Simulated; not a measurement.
# Angle-resolved view of trilayer T-SnS2, part 2 of 3

Wanted: the bands by layer, the work function or ionisation potential, and valence spectra of trilayer T-SnS2.

DFT, PBEsol, plane-wave PAW, default files, scalar-relativistic (the session's first sound run).

So far, gap on the k-mesh (eV): step 2 (relaxation) 1.36.

## Step 3: Bands by layer

This is the main run. States are solved along the surface zone's path and weighed by where they lie along the normal, since photoemission sees the top layers.

The input, input.yaml:

```yaml
crystal:
  lattice:
    - [3.6389999998, 0.0, 0.0]
    - [-1.8194999999, 3.1514664442, 0.0]
    - [0.0, 0.0, 29.67]
  atoms:
    - { symbol: S, position: [0.3333333333, 0.6666666667, 0.7367911887] }
    - { symbol: Sn, position: [0.0, 0.0, 0.6872045169] }
    - { symbol: S, position: [0.6666666667, 0.3333333333, 0.6376525056] }
    - { symbol: S, position: [0.3333333333, 0.6666666667, 0.5494907503] }
    - { symbol: Sn, position: [0.0, 0.0, 0.5] }
    - { symbol: S, position: [0.6666666667, 0.3333333333, 0.4505092497] }
    - { symbol: S, position: [0.3333333333, 0.6666666667, 0.3623474944] }
    - { symbol: Sn, position: [0.0, 0.0, 0.3127954831] }
    - { symbol: S, position: [0.6666666667, 0.3333333333, 0.2632088113] }
kpoints:
  mp_grid: { grid: [12, 12, 1] }
scf:
  occupations: { method: fermi_dirac, width: 0.02 }
  n_extra_bands: 12
hamiltonian:
  xc: pbesol
  pseudopotentials: { kind: paw }
output:
  forces: true
  write_potential: true
  volumetric_format: []
  efg: { contact_densities: true }
  dos:
    projected: true
    de: 0.05
    e_range: [-30, 12]
    method: { smearing: { sigma: 0.12, scheme: gaussian } }
  eigenstates:
    kpoints:
      - [0.33333333, 0.33333333, 0.0]
      - [0.31666667, 0.31666667, 0.0]
      - [0.3, 0.3, 0.0]
      - [0.28333333, 0.28333333, 0.0]
      - [0.26666667, 0.26666667, 0.0]
      - [0.25, 0.25, 0.0]
      # [... 40 more points ...]
      - [0.36666667, 0.26666667, 0.0]
      - [0.35, 0.3, 0.0]
    e_range: [-8.0, 6.0]
    unfold:
      supercell_matrix: [[1, 0, 0], [0, 1, 0], [0, 0, 1]]
      layers:
        axis: 3
        edges: [0.128392, 0.337571, 0.425637, 0.574363, 0.662428, 0.871607]
```

Launch:

```sh
> dft run input.yaml --threads 4 --pin off --max-ram 10240MiB --backend cpu --events-out ev --progress --plain --runs-dir out
```

Numbers of over 12 decimals in the logs are rounded to 6 here.

Output:

```text
[...]
Sn: output.efg is read without spin–orbit coupling, which moves field gradients at and beside such atoms by some per cent and up to a factor of two; PAW files take it under magnetization.noncollinear and magnetization.spin_orbit
[...]
Crystal: 9 atoms, lattice volume = 340.261 Å³
Basis set: ecut = 420 eV, 6543 PW (Γ), exchange–correlation on 50×50×400 points (8 copies of the dense FFT grid, shifted against one another)
Bands: 51, of which v1, the nominal top of the filled ones, is band 39 counted from 1 (38 counted from 0)
Symmetry: 12 space group operations
[...]
k-points: 19 of 144
[...]
SCF iter   1: F=—  HF=-23162.428778 eV  |F-HF|=—  |Δ(HF+E_count)|=         —  Δρ=3.82e-3  dr2=8.13e-2  ethr=1.77e-3  ⟨swp⟩=10.6  Hψ=5311  notcnv=0  defer=13
[...]
SCF iter   9: F=-23162.402651 eV  HF=-23162.402651 eV  |F-HF|=2.46e-8  |Δ(HF+E_count)|=   1.85e-8  Δρ=1.58e-6  dr2=2.78e-8  ethr=1.28e-10  ⟨swp⟩=9.7  Hψ=6393  notcnv=0
SCF 1 converged in 9 iterations: F = -23162.402651 eV  dr2 = 2.78e-8
[...]
NSCF: frozen V_eff on 48 k-points
WARN: The output density's exchange-correlation potential varies sharply where the density is thin. Do not read a vacuum level from v_tot or v_xc, or from such a field of the output density. On a cell that repeats whose density bears no net charge and no dipole along the vacuum's axis use v_es (v_loc + v_h of the components); under efield.dipole_correction with no amplitude use v_es + v_field, which holds any externa [...]
SCF converged after 9 iterations
Free energy (F): -23162.402651 eV
[...]
Internal energy: -23162.402651 eV  (E = F + TS)
E sigma→0 (E₀):  -23162.402651 eV
Fermi energy:    1.981078 eV
[...]
--- Forces (eV/Å), atoms counted from 1 ---
  atom   1  S      0.00000000     0.00000000     0.06938880
  atom   2  Sn     0.00000000    -0.00000000     0.07686604
  atom   3  S      0.00000000    -0.00000000     0.02024570
  atom   4  S      0.00000000     0.00000000     0.00482961
  atom   5  Sn     0.00000000     0.00000000     0.00000000
  atom   6  S      0.00000000    -0.00000000    -0.00482961
  atom   7  S      0.00000000     0.00000000    -0.02024570
  atom   8  Sn    -0.00000000     0.00000000    -0.07686604
  atom   9  S      0.00000000    -0.00000000    -0.06938880
  max |Σ_I F_I| component: 5.55e-17 eV/Å
--- PAW observables at the nuclei: V_zz in 10²¹ V/m², potentials from the cell's mean, atoms counted from 1 ---
  atom   1  S  V_zz =    -4.744266   η = 0.0000   by run symmetry: allowed
            electrostatic potential = -1628.124294 V   contact ρ = 19704.553198 e/Å³
  atom   2  Sn V_zz =    +0.774148   η = 0.0000   by run symmetry: allowed
            electrostatic potential = -8163.614903 V   contact ρ = 1234523.704828 e/Å³
  atom   3  S  V_zz =    -4.263085   η = 0.0000   by run symmetry: allowed
            electrostatic potential = -1628.079139 V   contact ρ = 19705.140031 e/Å³
  atom   4  S  V_zz =    -4.233710   η = 0.0000   by run symmetry: allowed
            electrostatic potential = -1628.067373 V   contact ρ = 19705.151895 e/Å³
  atom   5  Sn V_zz =    +1.007432   η = 0.0000   by run symmetry: allowed
            electrostatic potential = -8163.616544 V   contact ρ = 1234525.283099 e/Å³
  atom   6  S  V_zz =    -4.233710   η = 0.0000   by run symmetry: allowed
            electrostatic potential = -1628.067373 V   contact ρ = 19705.151895 e/Å³
  atom   7  S  V_zz =    -4.263085   η = 0.0000   by run symmetry: allowed
            electrostatic potential = -1628.079139 V   contact ρ = 19705.140031 e/Å³
  atom   8  Sn V_zz =    +0.774148   η = 0.0000   by run symmetry: allowed
            electrostatic potential = -8163.614903 V   contact ρ = 1234523.704828 e/Å³
  atom   9  S  V_zz =    -4.744266   η = 0.0000   by run symmetry: allowed
            electrostatic potential = -1628.124294 V   contact ρ = 19704.553198 e/Å³
--- Band table (eV; the first three rows and the last of 19) ---
  k-point 0: bands = [... 35 lower, 0.9434, 1.0069, 1.0069, 1.1150, 3.2411, 3.7775, 4.2959, 4.7259, ... 8 higher]
  k-point 1: bands = [... 35 lower, 0.8784, 1.0117, 1.0893, 1.2348, 3.6833, 3.9924, 4.2688, 5.1299, ... 8 higher]
  k-point 2: bands = [... 35 lower, 0.8553, 1.0275, 1.1424, 1.2638, 3.8188, 4.0505, 4.2537, 5.6048, ... 8 higher]
  k-point 18: bands = [... 35 lower, 0.3510, 0.3510, 0.9029, 0.9029, 3.1326, 3.7002, 4.2610, 6.6274, ... 8 higher]
```

Wall time 17 s (4 threads of Arm Neoverse V2, shared host); peak memory 0.96 GiB.

The column dr2 measures how far the density is from self-consistency, as an energy; F and HF (Harris–Foulkes) agree once it is small.

This step gave:

| Property | Result |
| --- | --- |
| free energy | -23162.4027 eV |
| Fermi energy | 1.981 eV |
| gap on the k-mesh | 1.301 eV |
| zero of energy | valence-band maximum |
| share of occupied states in no projected shell | 0.0057 of the occupied states in the window |
| ionisation potential, upper face | 6.487 eV |
| upper vacuum level less the lowest empty level (Kohn–Sham affinity) | 5.187 eV |
| ionisation potential, lower face | 6.487 eV |

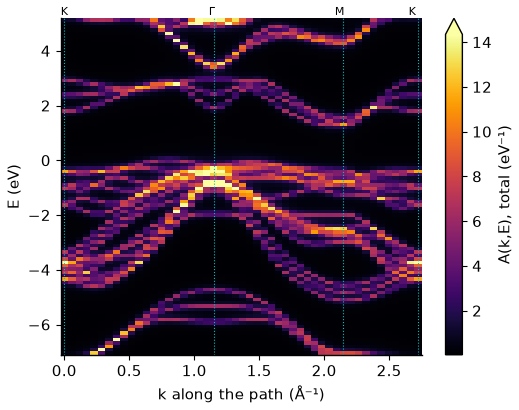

A(k,E), total over k along the path and E. Zero: valence-band maximum.

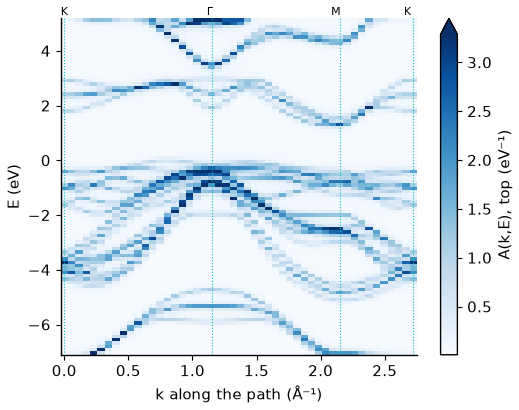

A(k,E), top over k along the path and E. Zero: valence-band maximum.

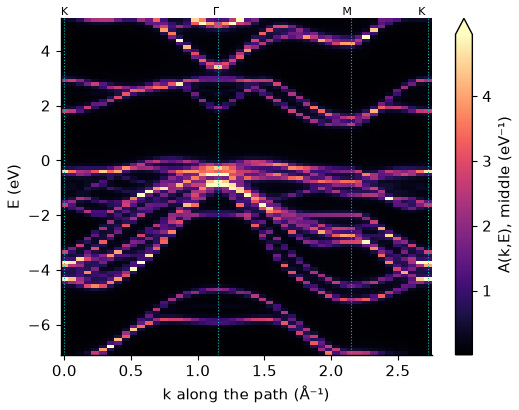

A(k,E), middle over k along the path and E. Zero: valence-band maximum.

Peaks of A(k,E) at the labelled points: for each region the eleven nearest the zero at most, each over 6 % of that point's highest, and the highest may be left out; weight and spread sum the levels within three half widths or 0.3 eV, so near peaks share levels. Peaks of the spectral function, the first 40 of 97 rows:

```csv
point,weight on,E (eV),A (1/eV),weight near the peak,rms spread of levels (eV)
K,total,-4.05,13.84,3,0.095
K,total,-3.85,9.38,6,0.171
K,total,-3.73,14.9,4,0.092
K,total,-3.59,8.59,5,0.164
K,total,-3.37,7.106,2,0.11
K,total,-1.59,12.71,2,0
K,total,-0.99,12.46,2,0
K,total,-0.43,12.86,2,0
K,total,1.81,6.275,1,0
K,total,2.37,6.483,1,0
K,total,2.93,6.448,1,0
K,top,-4.37,1.586,0.23,0
K,top,-4.05,4.058,0.729,0.074
K,top,-3.73,3.208,0.832,0.088
K,top,-3.59,2.216,0.994,0.146
K,top,-3.37,1.208,0.439,0.107
K,top,-1.59,2.177,0.341,0
K,top,-0.99,3.544,0.573,0
K,top,-0.43,1.944,0.3,0
K,top,1.81,0.906,0.143,0
K,top,2.37,1.962,0.305,0
K,top,2.93,1.148,0.177,0
K,middle,-4.37,6.455,1.006,0
K,middle,-3.85,4.117,1.335,0.074
K,middle,-3.73,5.538,1.298,0.06
K,middle,-3.37,2.845,0.427,0.021
K,middle,-1.59,4.77,0.755,0
K,middle,-0.97,0.526,0.073,0
K,middle,-0.43,5.163,0.809,0
K,middle,1.81,2.647,0.426,0
K,middle,2.93,2.744,0.429,0
Γ,total,-4.73,6.314,1,0
Γ,total,-1.95,6.279,1,0
Γ,total,-1.11,7.829,5,0.108
Γ,total,-0.89,18.91,7,0.115
Γ,total,-0.81,21.95,6,0.059
Γ,total,-0.51,16.5,9,0.179
Γ,total,-0.37,20.93,7,0.096
Γ,total,1.91,6.503,1,0
Γ,total,2.45,6.534,1,0
```

The DOS has structure finer than the step of the table below, so its rows give means over 2 eV, whole bins alone (the curve runs from -22.9 to 4.88 eV). Peaks (eV: height): total -20.9: 113, -11.3: 13.8; S 3p -2.7: 5.83, -1.3: 7.80, -0.4: 12.0, 2.4: 2.96; S 3s -11.3: 11.9; Sn 5p -12.0: 1.46, -4.4: 1.51, -2.7: 1.70, 3.9: 0.550; Sn 5s -7.0: 2.60, -6.5: 1.40, 2.0: 1.55, 2.4: 1.85.

Table of DOS by E, zero at the valence-band maximum; means over each step; values in states/eV/cell:

```csv
E (eV),total,S 3p,S 3s,Sn 5p,Sn 5s,Sn 4d
-20,10.4,0.0262,0.0142,0.00358,4.5e-4,10.4
-18,0,0,0,0,0,0
-16,0,0,0,0,0,0
-14,0.934,0.0475,0.533,0.118,0.233,8.2e-4
-12,5.06,0.0949,3.88,0.826,0.211,0.0375
-10,0.00729,7.5e-5,0.00636,6.5e-4,9.2e-5,0
-8,0.839,0.323,0.0600,0.00149,0.447,0.00122
-6,2.16,0.852,0.421,0.0355,0.832,0.00235
-4,4.20,2.79,0.216,1.08,0.0528,0.00722
-2,6.27,5.09,0.164,0.870,0.0485,0.0150
0,4.53,4.31,0.0395,0.0865,0.0157,0.0209
2,2.96,1.62,0.0434,0.0991,1.03,0.00156
```

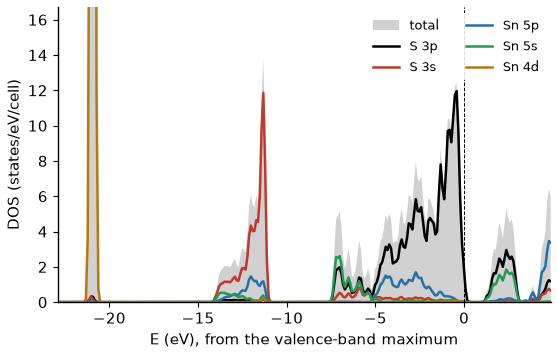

DOS, plotted against E. The peaks of deep states run off the scale.

Sums over each group's atoms; a table of it gives point samples, which can step over narrow peaks. Table of DOS of the group by E, zero at the valence-band maximum; 7 of 15 lines; values in states/eV:

```csv
E (eV),other layers: S 3p,other layers: S 3s,layer 1: S 3p,layer 3: S 3p,layer 2: Sn 5p,other layers: Sn 5p,middle: Sn 5p
-15.0,0,0,0,0,0,0,0
-12.5,0.0761,1.21,0.0194,0.0209,0.216,0.216,0.198
-10.0,0,0,0,0,0,0,0
-7.5,0.109,0.00808,0.0174,0.0194,8.5e-5,8.5e-5,1.2e-4
-5.0,0.708,0.180,0.116,0.129,0.0966,0.0966,0.194
-2.5,3.44,0.146,0.927,0.921,0.482,0.482,0.436
0.0,1.41,0.0191,0.203,0.293,0.00774,0.00774,0.00376
2.5,1.69,0.0429,0.443,0.436,0.0622,0.0622,0.0820
```

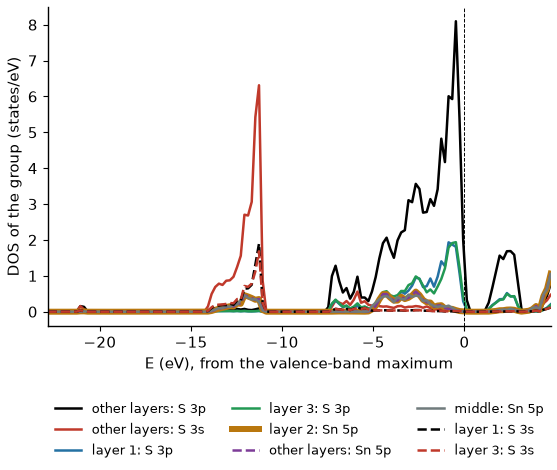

DOS of the group against E.

Simulated valence spectra by photon energy, shown to 13 eV, since a deeper line would dwarf them at some energies; the 100 % can be that line's tail at the edge; this run's widths, added to any smearing of the DOS itself: Gaussian 0.35 eV, Lorentzian 0.05 eV. Intensity against binding energy, zero at the valence-band maximum; values in % of the maximum within 13 eV:

```csv
binding energy (eV),21.2 eV,60 eV,400 eV,1486.7 eV,8047.8 eV
0,23.6,21.8,22.1,9.39,2.77
2,46.9,42.9,43.1,21.4,11.7
4,31.1,26.8,28.2,16.5,12.0
6,9.52,14.7,19.2,16.3,23.4
8,0.222,0.593,0.484,0.415,0.542
10,0.0520,0.719,0.524,0.494,0.450
12,-,36.9,50.4,51.9,54.9
```

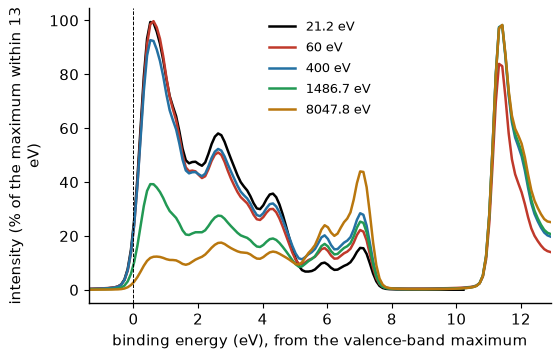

Intensity, plotted against binding energy.

Maxima picked by a test of local sharpness, so broad peaks and shoulders can be missing; peaks within 0.45 eV of a curve's cut are left out. Valence peaks, by row:

```csv
photon energy (eV),binding energy (eV),height (% of the maximum within 13 eV),main shell,its share (%)
21.2,7.045,15.78,S 3p,97.86
21.2,5.895,10.19,S 3p,98.11
21.2,4.295,35.85,S 3p,78.84
21.2,2.645,58.14,S 3p,86.08
21.2,1.895,47.67,S 3p,91.46
21.2,0.5455,100,S 3p,98.91
60,20.95,11218,Sn 4d,99.98
60,11.35,85.59,S 3s,72.34
60,7.045,22.41,S 3p,61.07
60,5.895,15.61,S 3p,54.41
60,4.295,30.19,S 3p,82.41
60,2.645,51.01,S 3p,88.18
60,0.5955,100,S 3p,89.04
400,20.95,3257,Sn 4d,99.9
400,11.4,100,S 3s,89.48
400,7.045,28.72,S 3p,48.22
400,5.895,20.32,S 3p,44.18
400,4.295,32.18,S 3p,78.77
400,2.645,52.36,S 3p,85.66
400,1.895,43.84,S 3p,89.14
400,0.5455,93.23,S 3p,95.1
1487,20.95,2832,Sn 4d,99.92
1487,11.4,100,S 3s,88.62
1487,7.045,25.59,Sn 5s,59.55
1487,5.895,17.08,S 3s,40.98
1487,4.295,19.11,S 3p,52.35
1487,2.645,27.64,S 3p,63.77
1487,0.5455,39.49,S 3p,88.29
8048,20.95,926.9,Sn 4d,99.8
8048,11.4,100,S 3s,88.05
8048,7.045,44.57,Sn 5s,86.64
8048,5.945,24.09,Sn 5s,67.45
8048,4.345,14.21,Sn 5p,62.17
8048,2.695,17.59,Sn 5p,53.79
8048,0.6955,12.36,S 3p,64.2
```

The planar mean, electrostatic potential oscillates, so the rows of the table below give means over windows of 2.74 Å about each position, cut where the curve ends. Its maxima inside the range that stand out by 2 % of the span (Å: eV): 9.3: -1.14, 12.0: 5.18, 14.8: -1.08, 17.7: 5.18, 20.3: -1.14. Its minima: 8.2: -5.22, 10.4: -5.26, 13.6: -5.27, 16.0: -5.27, 19.3: -5.26, 21.5: -5.22.

From the valence-band maximum. Planar mean, electrostatic potential against z; means over each step:

```csv
z (Å),"planar mean, electrostatic potential (eV)"
1.37,6.49
4.11,6.48
6.85,2.00
9.59,-3.83
12.33,0.389
15.07,-3.89
17.81,0.424
20.55,-3.88
23.29,3.97
26.03,6.49
28.77,6.49
```

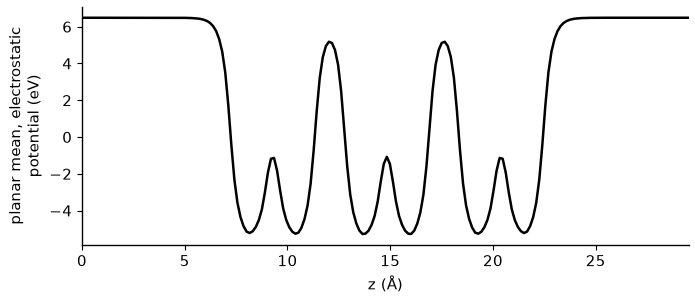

Planar mean, electrostatic potential, plotted against z.

The intensity has structure finer than the step of the table below, so its rows give means over 2.5 eV, whole bins alone (the curve runs from -22.9 to 1.38 eV). Peaks (eV: height): S K-beta -0.72: 99.8; S K-beta, E along x -0.62: 90.4; S K-beta, E along y -0.62: 90.4; S K-beta, E along z -0.72: 119; S L2,3 -11.32: 97.7.

Shapes are the site's partial DOS without matrix elements, which overweights lines from ligand s bands. Table of intensity by emission energy less the core level's binding energy, zero at the valence-band maximum; means over each step; values in % of the unpolarised maximum:

```csv
emission energy less the core level's binding energy (eV),S K-beta,"S K-beta, E along x","S K-beta, E along y","S K-beta, E along z","S L2,3"
-20.0,0.463,0.462,0.462,0.465,0.288
-17.5,0.188,0.182,0.182,0.201,0.0325
-15.0,0.423,0.338,0.338,0.593,1.09
-12.5,1.53,1.22,1.22,2.14,32.4
-10.0,1.03,1.05,1.05,0.990,5.33
-7.5,8.31,10.2,10.2,4.47,1.82
-5.0,23.1,23.3,23.3,22.5,3.68
-2.5,58.5,58.1,58.1,59.2,2.03
0.0,50.6,44.6,44.6,62.7,0.471
```

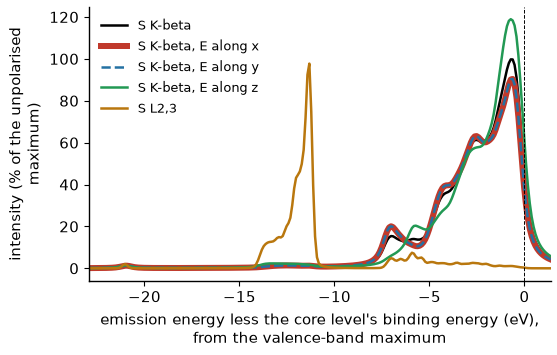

Intensity against emission energy less the core level's binding energy.

Recipe: projected DOS times atomic cross section and asymmetry factor (unpolarised light, 45° from the beam), occupied states only, Fermi edge at 300 K, a Lorentzian width of 0.05 eV growing by 0 eV per eV of binding energy, and a resolution of 0.35 eV. Each atom is damped by exp[−depth/(λ cos θ)], θ = 0° from the normal, λ from the universal curve. Curves are cut 10 eV under the photon energy, above any shell that the free atom's threshold puts out of reach, or at the lower edge of the window: 10.3 eV at 21.2 eV, 22.9 eV at 60 eV, 22.9 eV at 400 eV, 22.9 eV at 1486.7 eV and 22.9 eV at 8047.8 eV. Matrix elements of the solid and inelastic losses aren't modelled, nor non-dipole terms, which matter above 3 keV.

Share of each shell in the spectrum's area (%), by photon energy:

```csv
shell,21.2 eV,60 eV,400 eV,1486.7 eV,8047.8 eV
S 3s,0.0,1.4,6.1,7.2,17.0
S 3p,91.6,3.9,11.6,5.5,3.1
Sn 5s,0.1,0.1,0.8,1.6,9.3
Sn 5p,8.3,0.1,0.8,1.6,5.6
Sn 4d,0.0,94.4,80.7,84.1,65.0
```

Cross sections used, in Mb an electron:

```csv
shell,21.2 eV,60 eV,400 eV,1486.7 eV,8047.8 eV
S 3s,-,0.19,0.013,9.8e-4,1.5e-5
S 3p,1.1,0.18,0.0092,2.5e-4,8.4e-7
Sn 5s,0.0091,0.050,0.0053,6.1e-4,2.4e-5
Sn 5p,0.64,0.028,0.0029,3.7e-4,7.9e-6
Sn 4d,-,4.0,0.054,0.0037,1.7e-5
```

Regions along c: top from 19.7 to 25.9 Å, middle from 12.6 to 17.0 Å.

States with weight above 0.08 nearest the zero at K of the zone, within the window kept, -7.3 to 5.2 eV (levels that the program groups as degenerate share a row):

```csv
E (eV),"weight, total","weight, top","weight, middle"
-3.84,1.00,0.12,0.52
-3.72,2.00,0.44,0.78
-3.58,1.00,0.28,0.00
-3.36,1.00,0.16,0.42
-1.59,2.00,0.34,0.76
-0.98,2.00,0.57,0.07
-0.42,2.00,0.30,0.81
1.81,1.00,0.14,0.43
2.37,1.00,0.30,0.01
2.94,1.00,0.18,0.43
```

States with weight above 0.08 nearest the zero at Γ of the zone, within the window kept, -7.3 to 5.2 eV (levels that the program groups as degenerate share a row):

```csv
E (eV),"weight, total","weight, top","weight, middle"
-1.96,1.00,0.17,0.32
-1.11,1.00,0.28,0.07
-0.90,2.00,0.11,1.29
-0.82,2.00,0.44,0.10
-0.75,2.00,0.44,0.58
-0.50,2.00,0.39,1.04
-0.38,2.00,0.60,0.05
-0.32,2.00,0.32,0.76
-0.21,1.00,0.17,0.36
1.92,1.00,0.21,0.34
```

States with weight above 0.08 nearest the zero at M of the zone, within the window kept, -7.3 to 5.2 eV (levels that the program groups as degenerate share a row):

```csv
E (eV),"weight, total","weight, top","weight, middle"
-1.99,1.00,0.21,0.34
-1.23,1.00,0.14,0.38
-0.83,1.00,0.14,0.50
-0.83,1.00,0.29,0.05
-0.80,1.00,0.20,0.34
-0.57,1.00,0.27,0.01
-0.37,1.00,0.14,0.43
1.30,1.00,0.32,0.04
1.34,1.00,0.18,0.41
1.58,1.00,0.17,0.48
```

The largest force component on a free atom is 0.077 eV/Å. The relaxation held a dispersion term that this run leaves out, so the two needn't agree; the term doesn't enter the levels.

(Continued in part 3 of 3.)

[Logs are printed without paths, hosts, clocks, repeated set-up lines and the standing remarks that a program may print on its own settings, such as how far it seeks lower states.]

[Hosts, paths, dates, database ids (printed as entryN), source tags and the programs' standing remarks are cut or masked in the printed files.]

[Maps of the electrostatic potential energy from the program leave out the sawtooth potential of an applied field or a dipole correction, so their vacuum need not be flat; work functions include it.]
